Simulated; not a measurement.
# Structure of NiPSe₃

NiPSe₃ (space group C2/m, No. 12), a = 6.088 Å, b = 10.561 Å, c = 6.658 Å and β = 107.0°. The picture shows the structure after relaxing cell and atoms with PBE with D3(BJ) dispersion.

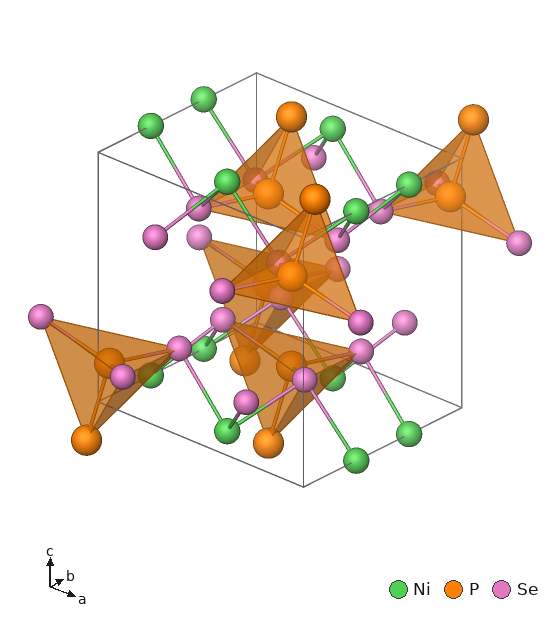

The P atoms sit inside the shaded polyhedra. Thin lines mark the conventional cell. Atoms beyond the cell are drawn where they complete the neighbours of those inside.

Around each Ni lie six Se, at the corners of a distorted octahedron, 2.50–2.51 Å away. Around each P lie three Se and one P, at the corners of a distorted tetrahedron, 2.21–2.22 Å away. The NiSe₆ octahedra share edges with one another. Each Se is bound to two Ni and one P. The bonds drawn link the atoms into layers; none run from one layer to the next.

The conventional cell holds 4 formula units in 409.4 Å³, which makes a density of 5.30 g/cm³.

Cost of the run (cell relaxation, PBE+D3(BJ), spin-polarised, NiPSe3, 10 atoms, k-mesh 6×6×4, cutoff 420 eV): 3.9 min of wall time on 8 threads of Arm Neoverse V2, shared host.
